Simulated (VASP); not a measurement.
# SiO₂: crystal structure

Stishovite (SiO₂), tetragonal, space group P4₂/mnm (No. 136), a = 4.191 Å and c = 2.683 Å. This is the relaxed structure, by PBEsol in VASP.

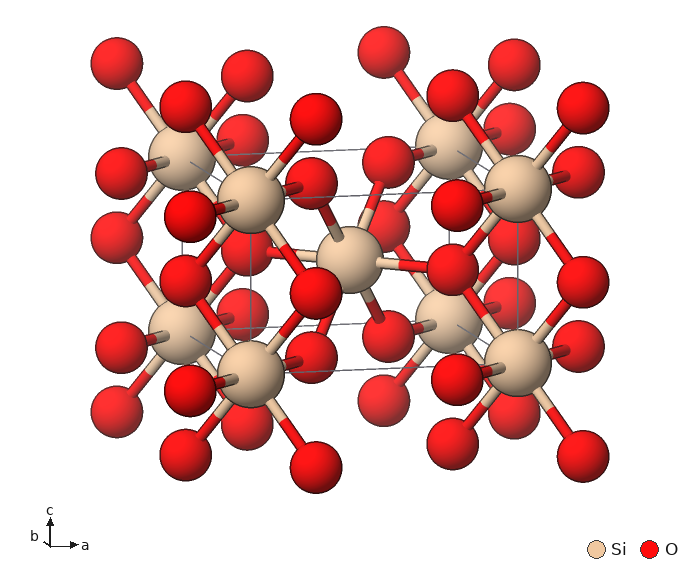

Thin lines mark the conventional cell. Atoms beyond the cell are drawn where they complete the neighbours of those inside.

Around each Si lie six O, at the corners of an octahedron, 1.77–1.81 Å away. The SiO₆ octahedra share edges and corners with one another. Each O is bound to three Si. The bonds link all atoms into one three-dimensional net.

With 2 formula units in a cell of 47.1 Å³ the density is 4.23 g/cm³.

Measured cost: 33 s on 8 MPI ranks of Intel Xeon Platinum 8259CL at 2.50GHz (Skylake/Cascade Lake), shared host (VASP, cell relaxation, PBEsol, SiO2, 6 atoms, k-mesh 6×6×8, cutoff 680 eV).
